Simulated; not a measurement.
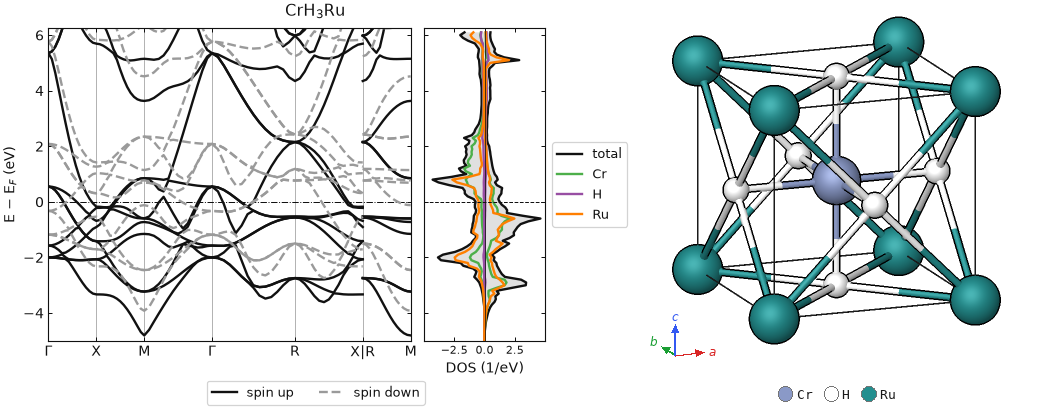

Band structure and density of states, beside the structure. Energies are counted from the Fermi level. The partial curves are projected on Löwdin-orthogonalised atomic shells. Spin-down states are drawn negative.

System: CrH₃Ru, space group Pm-3m, 5 atoms in the cell.

Space group Pm-3m (No. 221). a = 3.306 Å, b = 3.306 Å, c = 3.306 Å, α = 90.00°, β = 90.00°, γ = 90.00°
```csv
atom,site,symmetry,x,y,z
Cr,1b,m-3m,0.5000,0.5000,0.5000
H,3c,4/mm.m,0.0000,0.5000,0.5000
Ru,1a,m-3m,0.0000,0.0000,0.0000
```

Computed with an electronic-structure code: DFT PBE, scalar-relativistic, plane waves, PAW, spin-polarised, 12×12×12 k mesh, Gaussian smearing of 0.1 eV.

Question: Is there a gap at the Fermi level?

Answer: A metal: 4 spin-up and 2 spin-down bands cross the Fermi level along this path.

The structure is an invented one, so it need not be a known or stable phase.

The run behind this (5 atoms in its input, 2 SCF iterations) took 57 s of wall time on one thread of Arm Neoverse V1, with a peak memory of 0.41 GiB. The host was shared, so the time is rough. The program was a development build.
